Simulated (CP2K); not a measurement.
# Fe (Fmmm) in CP2K: relaxation of cell and atoms with LDA

Aim: the relaxation of cell and atoms of Fe with LDA.

Program: CP2K 2026.2. These are calculated values, not measurements. Logs are shortened: lines on timing, memory, paths and dates and some standing lists are left out, and cuts for length are marked.

## (1) The crystal as given

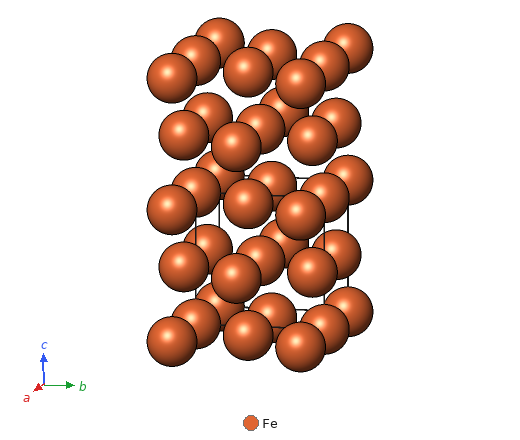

The structure, seen slightly off an axis (iron orange).

## (2) Relaxation of cell and atoms, LDA, collinear spin, ferromagnetic start

fe_vcrelax.inp reads:

```
&GLOBAL
  PROJECT fe_vcrelax
  RUN_TYPE CELL_OPT
  PRINT_LEVEL LOW
&END GLOBAL
&FORCE_EVAL
  METHOD QS
  STRESS_TENSOR ANALYTICAL
  &DFT
    BASIS_SET_FILE_NAME BASIS_MOLOPT_UZH
    POTENTIAL_FILE_NAME GTH_POTENTIALS
    UKS T
    MULTIPLICITY 5
    &MGRID
      CUTOFF 500
      REL_CUTOFF 60
      NGRIDS 5
    &END MGRID
    &QS
      METHOD GPW
      EPS_DEFAULT 1.0E-10
      EXTRAPOLATION USE_PREV_P
    &END QS
    &KPOINTS
      SCHEME MONKHORST-PACK 10 10 10
      GAMMA_CENTERED T
    &END KPOINTS
    &SCF
      SCF_GUESS ATOMIC
      EPS_SCF 5.0E-6
      MAX_SCF 150
      ADDED_MOS 11 15
      CHOLESKY OFF
      EPS_EIGVAL 1.0E-7
      &DIAGONALIZATION ON
        ALGORITHM STANDARD
      &END DIAGONALIZATION
      &MIXING ON
        METHOD PULAY_MIXING
        ALPHA 0.4
        BETA 1.5
        NBUFFER 5
      &END MIXING
      &SMEAR ON
        METHOD FERMI_DIRAC
        ELECTRONIC_TEMPERATURE 116.05
      &END SMEAR
    &END SCF
    &XC
      &XC_FUNCTIONAL
        &LDA_X
        &END LDA_X
        &LDA_C_PW
        &END LDA_C_PW
      &END XC_FUNCTIONAL
    &END XC
    &PRINT
      &KPOINTS ON
      &END KPOINTS
      &MULLIKEN ON
        &EACH
          CELL_OPT 0
        &END EACH
        ADD_LAST NUMERIC
      &END MULLIKEN
      &MO ON
        ENERGIES T
        OCCUPATION_NUMBERS T
        &EACH
          QS_SCF 0
          CELL_OPT 0
        &END EACH
        ADD_LAST NUMERIC
      &END MO
      &LOWDIN ON
        &EACH
          CELL_OPT 0
        &END EACH
        ADD_LAST NUMERIC
      &END LOWDIN
      &HIRSHFELD ON
        SHAPE_FUNCTION DENSITY
        &EACH
          CELL_OPT 0
        &END EACH
        ADD_LAST NUMERIC
      &END HIRSHFELD
    &END PRINT
  &END DFT
  &SUBSYS
    &CELL
      A 2.7626058939 0.0000000000 0.0000000000
      B 1.3978245350 2.0379024590 0.0000000000
      C 1.3647813589 0.1656589079 2.0311581816
      PERIODIC XYZ
    &END CELL
    &COORD
      SCALED
      Fe  0.0000000000 0.0000000000 0.0000000000
    &END COORD
    &KIND Fe
      BASIS_SET TZVP-MOLOPT-PBE-GTH-q16
      POTENTIAL GTH-PADE-q16
      MAGNETIZATION 3.0
    &END KIND
    &PRINT
      &ATOMIC_COORDINATES ON
      &END ATOMIC_COORDINATES
      &CELL ON
      &END CELL
    &END PRINT
  &END SUBSYS
  &PRINT
    &FORCES ON
    &END FORCES
    &STRESS_TENSOR ON
    &END STRESS_TENSOR
  &END PRINT
&END FORCE_EVAL
&MOTION
  &CELL_OPT
    OPTIMIZER BFGS
    MAX_ITER 40
    MAX_FORCE [eV*angstrom^-1] 0.03
    RMS_FORCE [eV*angstrom^-1] 0.03
    MAX_DR 1.0E-2
    RMS_DR 1.0E-2
    EXTERNAL_PRESSURE [bar] 0.0
    PRESSURE_TOLERANCE [bar] 500
    KEEP_SPACE_GROUP T
  &END CELL_OPT
  &PRINT
    &TRAJECTORY ON
    &END TRAJECTORY
    &CELL ON
    &END CELL
    &FORCES ON
    &END FORCES
    &STRESS ON
    &END STRESS
    &RESTART OFF
    &END RESTART
    &RESTART_HISTORY OFF
    &END RESTART_HISTORY
  &END PRINT
&END MOTION
```

Potentials or basis: GTH_POTENTIALS Fe GTH-PADE-q16; TZVP-MOLOPT-PBE-GTH basis.

On the command line:

```
$ OMP_NUM_THREADS=1 cp2k.psmp -i fe_vcrelax.inp -o fe_vcrelax.out
```

fe_vcrelax.out:

```text

 CP2K| version string:                                       CP2K version 2026.2
 CP2K| Input file name                                            fe_vcrelax.inp

 GLOBAL| Force Environment number                                              1
 GLOBAL| Basis set file name                                    BASIS_MOLOPT_UZH
 GLOBAL| Potential file name                                      GTH_POTENTIALS
 GLOBAL| MM Potential file name                                     MM_POTENTIAL
 GLOBAL| Coordinate file name                                      __STD_INPUT__
 GLOBAL| Method name                                                        CP2K
 GLOBAL| Project name                                                 fe_vcrelax
 GLOBAL| Run type                                                       CELL_OPT
 GLOBAL| FFT library                                                       FFTW3
 GLOBAL| Diagonalization library                                       ScaLAPACK
 GLOBAL| Cholesky decomposition library                                ScaLAPACK
 GLOBAL| DGEMM library                                                      BLAS
 GLOBAL| Direct generalized diagonalization requested                          F
 GLOBAL| Matrix multiplication library                                 ScaLAPACK
 GLOBAL| Global print level                                                  LOW
 GLOBAL| Total number of message passing processes                             1
 GLOBAL| Number of threads for this process                                    1
 GLOBAL| CPU model name                                                  UNKNOWN

 CELL| Volume [angstrom^3]:                                            11.435261
 CELL| Vector a [angstrom]:       2.763     0.000     0.000   |a| =     2.762606
 CELL| Vector b [angstrom]:       1.398     2.038     0.000   |b| =     2.471226
 CELL| Vector c [angstrom]:       1.365     0.166     2.031   |c| =     2.452687
 CELL| Angle (b,c), alpha [degree]:                                    68.256930
 CELL| Angle (a,c), beta  [degree]:                                    56.189817
 CELL| Angle (a,b), gamma [degree]:                                    55.553253
 CELL| Numerically orthorhombic:                                              NO
 CELL| Periodicity                                                           XYZ

 CELL_REF| Volume [angstrom^3]:                                        11.435261
 CELL_REF| Vector a [angstrom     2.763     0.000     0.000   |a| =     2.762606
 CELL_REF| Vector b [angstrom     1.398     2.038     0.000   |b| =     2.471226
 CELL_REF| Vector c [angstrom     1.365     0.166     2.031   |c| =     2.452687
 CELL_REF| Angle (b,c), alpha [degree]:                                68.256930
 CELL_REF| Angle (a,c), beta  [degree]:                                56.189817
 CELL_REF| Angle (a,b), gamma [degree]:                                55.553253
 CELL_REF| Numerically orthorhombic:                                          NO
 CELL_REF| Periodicity                                                       XYZ

 GENERATE|  Preliminary Number of Bonds generated:                             0
 GENERATE|  Achieved consistency in connectivity generation.

[... 1024 lines left out ...]
     5 Pulay/Diag. 0.40E+00   13.0     0.00005409      -123.5378359386  3.85E-03
     6 Pulay/Diag. 0.40E+00   13.4     0.00001130      -123.5381817058 -3.46E-04
     7 Pulay/Diag. 0.40E+00   13.1     0.00000246      -123.5380971211  8.46E-05
[... 498 lines left out ...]
 OPT|
 OPT| RMS step size                                                 0.0013770505
 OPT| Convergence limit for RMS step size                           0.0100000000
 OPT| RMS step size is converged                                             YES
 OPT|
 OPT| Maximum gradient                                              0.0002438400
 OPT| Convergence limit for maximum gradient                        0.0005834072
 OPT| Maximum gradient is converged                                          YES
 OPT|
 OPT| RMS gradient                                                  0.0001169562
 OPT| Convergence limit for RMS gradient                            0.0005834072
 OPT| RMS gradient is converged                                              YES
 OPT|
 OPT| Pressure deviation [bar]                                   -168.2603294076
 OPT| Pressure tolerance [bar]                                    500.0000000000
 OPT| Pressure is converged                                                  YES
 OPT| **************************************************************************

 *******************************************************************************
 ***                    GEOMETRY OPTIMIZATION COMPLETED                      ***
 *******************************************************************************

 write_final_structure: Optimization converged, writing XYZ file gladly:
  fe_vcrelax-FINAL-1_12.xyz

 write_final_structure: Optimization converged, writing CIF file gladly:
  fe_vcrelax-FINAL-1_12.cif

 write_final_structure: Done!

                    Reevaluating energy at the minimum

 CELL| Volume [angstrom^3]:                                            10.559139
 CELL| Vector a [angstrom]:       2.799     0.000     0.000   |a| =     2.799053
 CELL| Vector b [angstrom]:       1.375     1.940     0.000   |b| =     2.378014
 CELL| Vector c [angstrom]:       1.385     0.022     1.944   |c| =     2.387193
 CELL| Angle (b,c), alpha [degree]:                                    69.953487
 CELL| Angle (a,c), beta  [degree]:                                    54.538463
 CELL| Angle (a,b), gamma [degree]:                                    54.678534
 CELL| Numerically orthorhombic:                                              NO
 CELL| Periodicity                                                           XYZ
[... 421 lines left out ...]
 MO|     20               2.756149              74.998641               0.000000
 MO|     21               2.798731              76.157357               0.000000
 MO| Sum:                                                               7.000000
 MO| E(Fermi):            0.536954 a.u.         14.611271 eV
 MO| Band gap:            0.031244 a.u.          0.850186 eV

 [... the levels of further k-points ...]

  Integrated spin density:                                          2.1320003276
  Integrated absolute spin density:                                 2.2143742135

 !-----------------------------------------------------------------------------!
                     Mulliken Population Analysis

 #  Atom  Element  Kind  Atomic population (alpha,beta) Net charge  Spin moment
       1     Fe       1         9.066000     6.934000     0.000000     2.132000
 # Total charge and spin        9.066000     6.934000     0.000000     2.132000

 !-----------------------------------------------------------------------------!

 !-----------------------------------------------------------------------------!
                           Hirshfeld Charges

  #Atom  Element  Kind  Ref Charge     Population       Spin moment  Net charge
      1       Fe     1      16.000    9.066   6.934            2.132      0.000

  Total Charge                                                            0.000
 !-----------------------------------------------------------------------------!

 LOWDIN POPULATION ANALYSIS

 #  Atom  Element  Kind  Atomic population (alpha,beta) Net charge  Spin moment
       1     Fe       1         9.066000     6.934000     0.000000     2.132000
 # Total charge and spin        9.066000     6.934000     0.000000     2.132000

 ENERGY| Total FORCE_EVAL ( QS ) energy [hartree]           -123.538156858840011
```

Wall time 43 min (1 thread of Arm Neoverse V2, shared host); peak memory 0.45 GiB.

What came out:

| Property | Result |
| --- | --- |
| Free energy | -3361.6442 eV |
| Energy gained by relaxing | 62.2 meV/atom |
| Ionic steps | 14 |
| Pressure after relaxing | -0.1 GPa |
| Net moment | 2.13 μB per cell |
| Absolute moment | 2.21 μB per cell |
| Site moments | Fe +2.13 μB |

Stress tensor (GPa, compression positive):
```
-2.50  1.85  1.12
 1.85  1.44 -1.27
 1.12 -1.27  0.83
```

The path:
```csv
step,energy change (eV),largest force (eV/Å),volume (Å³)
1,0.0000,0.0000,11.44
2,-0.0073,0.0000,11.36
3,-0.0441,0.0000,10.39
4,-0.0471,0.0000,10.58
5,-0.0475,0.0000,10.55
6,-0.0490,0.0000,10.47
7,-0.0517,0.0000,10.41
8,0.0337,0.0000,9.88
9,-0.0586,0.0000,10.39
10,-0.0605,0.0000,10.42
11,-0.0620,0.0000,10.53
12,-0.0621,0.0000,10.55
13,-0.0622,0.0000,10.56
14,-0.0622,0.0000,10.56
```

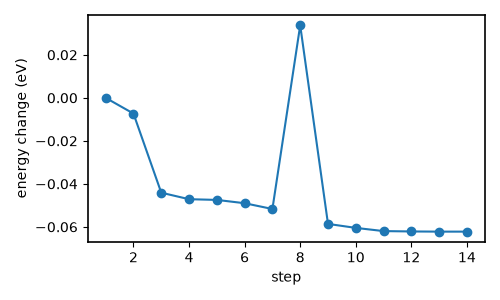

Energy along the run.

Caveat: more than 0.5 GPa of stress was left at the end, so the final cell isn't listed; the basis of atomic orbitals isn't converged, which shifts pressures, moduli and gaps.
